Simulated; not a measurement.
## Molecular dynamics, with input and output: WCl3OF (part 1 of 2)

- system: WCl3OF, SMILES [O]=[W]([F])([Cl])([Cl])[Cl]
- method: RKS revPBE/def2-SVP

The geometry comes from this level: PBE0-D4/def2-TZVP. Figures and captions count atoms from 1; the log counts them from 0 in places.

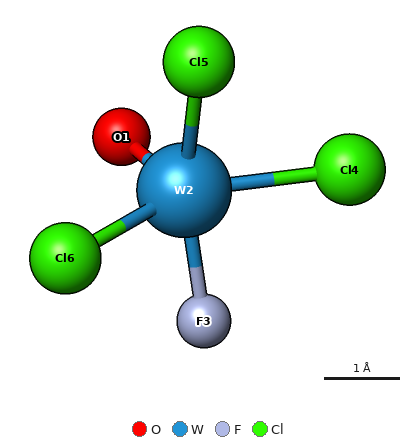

The starting structure (ball-and-stick view, seen at a tilt; atoms are numbered from 1 in the order of the input). Sticks mark near contacts.

The input
```yaml
crystal:
  periodic: [false, false, false]
  atoms:
    - {symbol: O, position_ang: [-1.740536, -0.119296, 0.063364]}
    - {symbol: W, position_ang: [-0.074207, -0.039505, 0.035779]}
    - {symbol: F, position_ang: [0.437780, -0.935590, 1.582574]}
    - {symbol: Cl, position_ang: [0.616725, -1.930757, -1.037915]}
    - {symbol: Cl, position_ang: [0.329593, 1.114677, -1.887938]}
    - {symbol: Cl, position_ang: [0.472644, 1.846570, 1.198036]}
basis:
  gaussian: {orbitals: def2-SVP}
hamiltonian: {xc: {name: revPBE}}
md: {timestep: 0.5 fs, n_steps: 30, ensemble: nve, temperature: 300, initial_velocities: maxwell_boltzmann, seed: 337}
```

Run as:
```bash
dft run in.yaml --threads 4 --pin off --events-out ev --progress --plain --max-ram 10444MiB
```

The program's output
```
Functional definition: revPBE
  name "revPBE"
  cite "Zhang & Yang, Phys. Rev. Lett. 80, 890 (1998) doi:10.1103/PhysRevLett.80.890"
  cite "Perdew, Burke & Ernzerhof, Phys. Rev. Lett. 77, 3865 (1996) doi:10.1103/PhysRevLett.77.3865"
  parameter kappa = 1.245
  parameter beta = 0.06672455060314922
  exchange = pbe_x(kappa = kappa, mu = beta*pi^2/3)
  correlation = pbe_c(beta = beta)
1183 factors; their error is unknown
mean field evaluation 1: about -44131.7220 eV, gradient 7.7e1 eV
mean field evaluation 2: about -43883.5041 eV, gradient 3.0e2 eV
mean field evaluation 4: about -44140.8166 eV, gradient 2.7e1 eV
mean field evaluation 8: about -44142.5652 eV, gradient 1.0e0 eV
mean field evaluation 16: about -44142.4953 eV, gradient 2.1e-3 eV
mean field -44142.49530723 eV, -1622.2067816827 hartree, gradient 6.7e-5 eV, S^2 0.000000; 0 other end points of the search recorded, 0 dependent functions left out
the calculation of the forces begins
reference -44142.49538889 eV, -1622.2067846837 hartree; 41, 41 occupied and 73, 73 virtual orbitals, 1183 factors
md step     0: t =     0.00 fs  T =   300.0 K  F+E_penalty+E_count = -44142.49530723 eV  E_kin = 0.155112 eV  conserved = -44142.34019523 eV  (31 SCF iters)
these checks for a lower state are left out or cut short: starts, cluster_reference, orbital_swaps, neighbouring_geometries, increment
1183 factors; their error is unknown
mean field -44142.49556894 eV, -1622.2067913003 hartree, gradient 1.9e-5 eV, S^2 0.000000; 0 other end points of the search recorded, 0 dependent functions left out
the calculation of the forces begins
reference -44142.49565058 eV, -1622.2067943007 hartree; 41, 41 occupied and 73, 73 virtual orbitals, 1183 factors
md step     1: t =     0.50 fs  T =   300.5 K  F+E_penalty+E_count = -44142.49556894 eV  E_kin = 0.155374 eV  conserved = -44142.34019473 eV  (33 SCF iters)
[... from here on the SCF iterations and repeated set-up lines of each step are left out, up to the last step ...]
md step     2: t =     1.00 fs  T =   302.3 K  F+E_penalty+E_count = -44142.49648347 eV  E_kin = 0.156288 eV  conserved = -44142.34019595 eV  (33 SCF iters)
md step     3: t =     1.50 fs  T =   305.3 K  F+E_penalty+E_count = -44142.49803123 eV  E_kin = 0.157832 eV  conserved = -44142.34019884 eV  (33 SCF iters)
md step     4: t =     2.00 fs  T =   309.4 K  F+E_penalty+E_count = -44142.50016641 eV  E_kin = 0.159963 eV  conserved = -44142.34020323 eV  (33 SCF iters)
md step     5: t =     2.50 fs  T =   314.5 K  F+E_penalty+E_count = -44142.50281923 eV  E_kin = 0.162610 eV  conserved = -44142.34020892 eV  (33 SCF iters)
md step     6: t =     3.00 fs  T =   320.4 K  F+E_penalty+E_count = -44142.50589910 eV  E_kin = 0.165683 eV  conserved = -44142.34021565 eV  (33 SCF iters)
md step     7: t =     3.50 fs  T =   327.0 K  F+E_penalty+E_count = -44142.50929879 eV  E_kin = 0.169076 eV  conserved = -44142.34022311 eV  (33 SCF iters)
md step     8: t =     4.00 fs  T =   334.0 K  F+E_penalty+E_count = -44142.51289917 eV  E_kin = 0.172668 eV  conserved = -44142.34023099 eV  (33 SCF iters)
md step     9: t =     4.50 fs  T =   341.0 K  F+E_penalty+E_count = -44142.51657428 eV  E_kin = 0.176335 eV  conserved = -44142.34023889 eV  (33 SCF iters)
md step    10: t =     5.00 fs  T =   348.0 K  F+E_penalty+E_count = -44142.52019676 eV  E_kin = 0.179950 eV  conserved = -44142.34024656 eV  (33 SCF iters)
md step    11: t =     5.50 fs  T =   354.7 K  F+E_penalty+E_count = -44142.52364267 eV  E_kin = 0.183389 eV  conserved = -44142.34025373 eV  (33 SCF iters)
md step    12: t =     6.00 fs  T =   360.8 K  F+E_penalty+E_count = -44142.52679623 eV  E_kin = 0.186536 eV  conserved = -44142.34026014 eV  (34 SCF iters)
md step    13: t =     6.50 fs  T =   366.1 K  F+E_penalty+E_count = -44142.52955379 eV  E_kin = 0.189288 eV  conserved = -44142.34026553 eV  (34 SCF iters)
md step    14: t =     7.00 fs  T =   370.5 K  F+E_penalty+E_count = -44142.53182733 eV  E_kin = 0.191557 eV  conserved = -44142.34026985 eV  (33 SCF iters)
md step    15: t =     7.50 fs  T =   373.8 K  F+E_penalty+E_count = -44142.53354654 eV  E_kin = 0.193274 eV  conserved = -44142.34027286 eV  (34 SCF iters)
md step    16: t =     8.00 fs  T =   376.0 K  F+E_penalty+E_count = -44142.53466092 eV  E_kin = 0.194386 eV  conserved = -44142.34027458 eV  (34 SCF iters)
md step    17: t =     8.50 fs  T =   376.9 K  F+E_penalty+E_count = -44142.53514011 eV  E_kin = 0.194865 eV  conserved = -44142.34027497 eV  (34 SCF iters)
md step    18: t =     9.00 fs  T =   376.6 K  F+E_penalty+E_count = -44142.53497420 eV  E_kin = 0.194700 eV  conserved = -44142.34027420 eV  (33 SCF iters)
md step    19: t =     9.50 fs  T =   375.0 K  F+E_penalty+E_count = -44142.53417258 eV  E_kin = 0.193900 eV  conserved = -44142.34027233 eV  (34 SCF iters)
md step    20: t =    10.00 fs  T =   372.3 K  F+E_penalty+E_count = -44142.53276263 eV  E_kin = 0.192493 eV  conserved = -44142.34026944 eV  (34 SCF iters)
md step    21: t =    10.50 fs  T =   368.5 K  F+E_penalty+E_count = -44142.53078799 eV  E_kin = 0.190522 eV  conserved = -44142.34026571 eV  (34 SCF iters)
md step    22: t =    11.00 fs  T =   363.7 K  F+E_penalty+E_count = -44142.52830604 eV  E_kin = 0.188045 eV  conserved = -44142.34026136 eV  (34 SCF iters)
md step    23: t =    11.50 fs  T =   358.1 K  F+E_penalty+E_count = -44142.52538523 eV  E_kin = 0.185129 eV  conserved = -44142.34025640 eV  (34 SCF iters)
md step    24: t =    12.00 fs  T =   351.7 K  F+E_penalty+E_count = -44142.52210268 eV  E_kin = 0.181852 eV  conserved = -44142.34025110 eV  (34 SCF iters)
md step    25: t =    12.50 fs  T =   344.8 K  F+E_penalty+E_count = -44142.51854112 eV  E_kin = 0.178295 eV  conserved = -44142.34024564 eV  (34 SCF iters)
md step    26: t =    13.00 fs  T =   337.6 K  F+E_penalty+E_count = -44142.51478609 eV  E_kin = 0.174546 eV  conserved = -44142.34024018 eV  (34 SCF iters)
md step    27: t =    13.50 fs  T =   330.1 K  F+E_penalty+E_count = -44142.51092356 eV  E_kin = 0.170688 eV  conserved = -44142.34023508 eV  (34 SCF iters)
md step    28: t =    14.00 fs  T =   322.6 K  F+E_penalty+E_count = -44142.50703653 eV  E_kin = 0.166806 eV  conserved = -44142.34023007 eV  (34 SCF iters)
md step    29: t =    14.50 fs  T =   315.2 K  F+E_penalty+E_count = -44142.50320398 eV  E_kin = 0.162978 eV  conserved = -44142.34022551 eV  (34 SCF iters)
these checks for a lower state are left out or cut short: starts, cluster_reference, orbital_swaps, neighbouring_geometries, increment
1183 factors; their error is unknown
mean field -44142.49949786 eV, -1622.2069356857 hartree, gradient 2.1e-5 eV, S^2 0.000000; 0 other end points of the search recorded, 0 dependent functions left out
the calculation of the forces begins
reference -44142.49957977 eV, -1622.2069386956 hartree; 41, 41 occupied and 73, 73 virtual orbitals, 1183 factors
1183 factors; their error is unknown
mean field evaluation 256: about -44130.3681 eV, gradient 8.0e1 eV
mean field -44142.49949786 eV, -1622.2069356857 hartree, gradient 2.1e-5 eV, S^2 0.000000; 1 other end points of the search recorded, 0 dependent functions left out
the calculation of the forces begins
reference -44142.49957977 eV, -1622.2069386956 hartree; 41, 41 occupied and 73, 73 virtual orbitals, 1183 factors
md step    30: t =    15.00 fs  T =   308.1 K  F+E_penalty+E_count = -44142.49949786 eV  E_kin = 0.159276 eV  conserved = -44142.34022148 eV  (34 SCF iters)
```

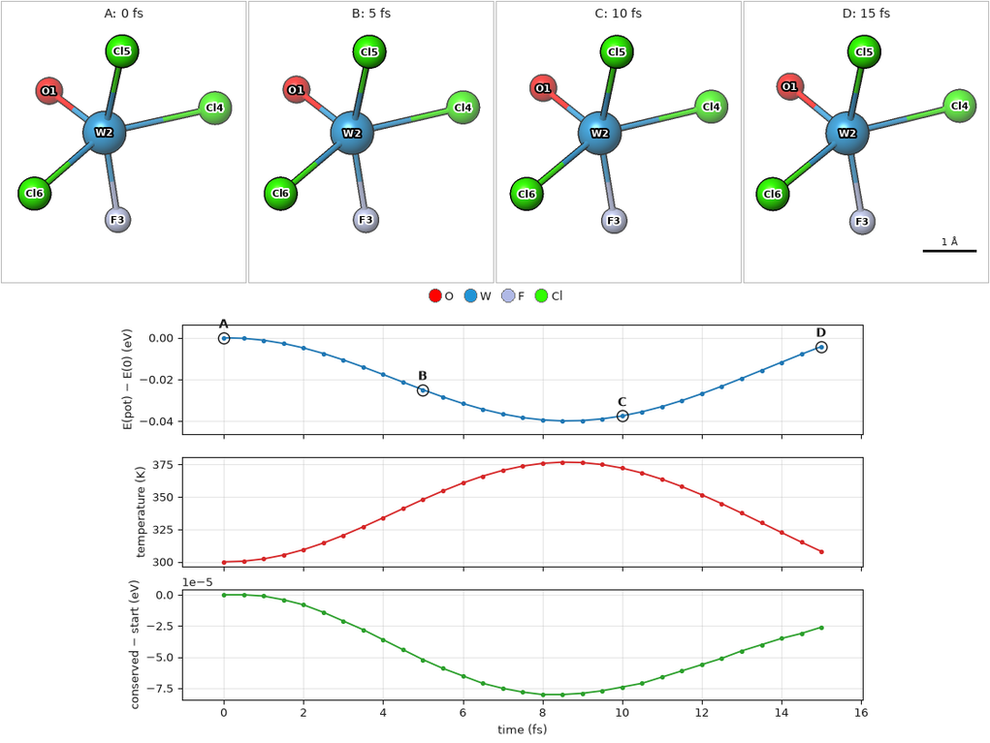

Frames of the molecular dynamics (ball-and-stick, seen at a tilt) above the curves, on which the letters mark them. The trajectory kept here has 31 frames over 15 fs. The temperature starts at 300 K, ranges from 300 to 377 K and averages 353 K over the second half. The potential energy ends 0.004 eV below its first value. The conserved quantity stays within 8e-05 eV. After an unweighted best fit of the last frame on the first, the root-mean-square displacement is 0.06 Å.

```
Total energy: -44142.49957977 eV, -1622.2069386956 hartree
Atom 0 at    -1.787306    -0.076762    -0.005138 Å, force     1.606613    -0.126432     0.298987 eV/Å
Atom 1 at    -0.059505    -0.039011     0.037880 Å, force    -1.875780    -0.339149     0.606270 eV/Å
Atom 2 at     0.473832    -0.969593     1.599985 Å, force    -0.051323     0.126301    -0.046435 eV/Å
Atom 3 at     0.591703    -1.987675    -1.079165 Å, force    -0.021158     0.124174     0.138256 eV/Å
Atom 4 at     0.311804     1.094929    -1.869385 Å, force     0.359596     0.568070    -0.909056 eV/Å
Atom 5 at     0.440997     1.919699     1.231424 Å, force    -0.017948    -0.352965    -0.088021 eV/Å
Dipole moment:     0.145589     0.081518    -0.124089 e Å
```

Trajectory as extended XYZ (Å, eV, eV/Å), 31 frames, from step=0 to step=30
```
6
Properties=species:S:1:pos:R:3:forces:R:3 step=0 time_fs=0.0 energy=-44142.49531 temperature=300.0
O    -1.7405   -0.1193    0.0634   -1.8925  -0.0903   0.0303
W    -0.0742   -0.0395    0.0358    1.1206   0.2199  -0.2980
F     0.4378   -0.9356    1.5826    0.2653  -0.5257   0.9053
Cl    0.6167   -1.9308   -1.0379    0.2258  -0.7093  -0.3864
Cl    0.3296    1.1147   -1.8879    0.1082   0.4147  -0.6938
Cl    0.4726    1.8466    1.1980    0.1725   0.6907   0.4425
6
Properties=species:S:1:pos:R:3:forces:R:3 step=1 time_fs=0.5 energy=-44142.49557 temperature=300.5
O    -1.7401   -0.1177    0.0608   -1.8960  -0.0953   0.0379
W    -0.0738   -0.0395    0.0359    1.1209   0.2215  -0.2905
F     0.4386   -0.9360    1.5817    0.2681  -0.5296   0.9187
Cl    0.6157   -1.9322   -1.0391    0.2197  -0.6922  -0.3753
Cl    0.3288    1.1135   -1.8865    0.1206   0.4319  -0.7210
Cl    0.4715    1.8487    1.1989    0.1667   0.6637   0.4302
6
Properties=species:S:1:pos:R:3:forces:R:3 step=2 time_fs=1.0 energy=-44142.49648 temperature=302.3
O    -1.7400   -0.1160    0.0583   -1.8793  -0.0993   0.0453
W    -0.0733   -0.0395    0.0359    1.1027   0.2205  -0.2797
F     0.4394   -0.9364    1.5810    0.2697  -0.5312   0.9279
Cl    0.6148   -1.9337   -1.0402    0.2132  -0.6738  -0.3634
Cl    0.3280    1.1123   -1.8850    0.1328   0.4484  -0.7471
Cl    0.4703    1.8508    1.1997    0.1608   0.6355   0.4171
6
Properties=species:S:1:pos:R:3:forces:R:3 step=3 time_fs=1.5 energy=-44142.49803 temperature=305.3
O    -1.7401   -0.1144    0.0558   -1.8427  -0.1025   0.0524
W    -0.0728   -0.0395    0.0360    1.0662   0.2167  -0.2658
F     0.4403   -0.9369    1.5804    0.2701  -0.5303   0.9328
Cl    0.6138   -1.9352   -1.0414    0.2066  -0.6541  -0.3507
Cl    0.3272    1.1112   -1.8836    0.1449   0.4641  -0.7720
Cl    0.4692    1.8530    1.2006    0.1548   0.6061   0.4032
6
Properties=species:S:1:pos:R:3:forces:R:3 step=4 time_fs=2.0 energy=-44142.50017 temperature=309.4
O    -1.7405   -0.1128    0.0533   -1.7867  -0.1048   0.0594
W    -0.0723   -0.0395    0.0361    1.0120   0.2104  -0.2489
F     0.4412   -0.9375    1.5799    0.2694  -0.5270   0.9336
Cl    0.6129   -1.9368   -1.0427    0.1996  -0.6332  -0.3373
Cl    0.3264    1.1101   -1.8823    0.1569   0.4791  -0.7956
Cl    0.4681    1.8552    1.2016    0.1487   0.5755   0.3888
6
Properties=species:S:1:pos:R:3:forces:R:3 step=5 time_fs=2.5 energy=-44142.50282 temperature=314.5
O    -1.7412   -0.1112    0.0508   -1.7122  -0.1064   0.0664
W    -0.0718   -0.0395    0.0361    0.9409   0.2016  -0.2291
F     0.4421   -0.9382    1.5796    0.2675  -0.5214   0.9302
Cl    0.6120   -1.9384   -1.0439    0.1925  -0.6112  -0.3232
Cl    0.3256    1.1091   -1.8810    0.1688   0.4934  -0.8179
Cl    0.4669    1.8575    1.2025    0.1424   0.5440   0.3737
6
Properties=species:S:1:pos:R:3:forces:R:3 step=6 time_fs=3.0 energy=-44142.50590 temperature=320.4
O    -1.7422   -0.1097    0.0483   -1.6202  -0.1074   0.0733
W    -0.0713   -0.0395    0.0362    0.8540   0.1905  -0.2066
F     0.4431   -0.9389    1.5793    0.2645  -0.5133   0.9226
Cl    0.6111   -1.9401   -1.0452    0.1851  -0.5880  -0.3084
Cl    0.3249    1.1080   -1.8798    0.1804   0.5068  -0.8388
Cl    0.4658    1.8598    1.2035    0.1361   0.5115   0.3580
6
Properties=species:S:1:pos:R:3:forces:R:3 step=7 time_fs=3.5 energy=-44142.50930 temperature=327.0
O    -1.7434   -0.1081    0.0458   -1.5122  -0.1077   0.0803
W    -0.0708   -0.0394    0.0363    0.7527   0.1771  -0.1816
F     0.4441   -0.9397    1.5792    0.2603  -0.5029   0.9109
Cl    0.6102   -1.9418   -1.0465    0.1775  -0.5638  -0.2930
Cl    0.3241    1.1070   -1.8786    0.1919   0.5193  -0.8584
Cl    0.4647    1.8621    1.2045    0.1298   0.4780   0.3417
6
Properties=species:S:1:pos:R:3:forces:R:3 step=8 time_fs=4.0 energy=-44142.51290 temperature=334.0
O    -1.7448   -0.1066    0.0434   -1.3896  -0.1077   0.0875
W    -0.0702   -0.0394    0.0363    0.6384   0.1617  -0.1542
F     0.4452   -0.9405    1.5792    0.2550  -0.4903   0.8953
Cl    0.6093   -1.9435   -1.0478    0.1698  -0.5386  -0.2769
Cl    0.3234    1.1061   -1.8775    0.2031   0.5310  -0.8765
Cl    0.4637    1.8645    1.2055    0.1233   0.4438   0.3249
```

A run of the calculation behind this (6 atoms in its input) took 41 s (wall time) on 4 threads of Arm Neoverse V2. The host was shared with other jobs. The program was a development build.
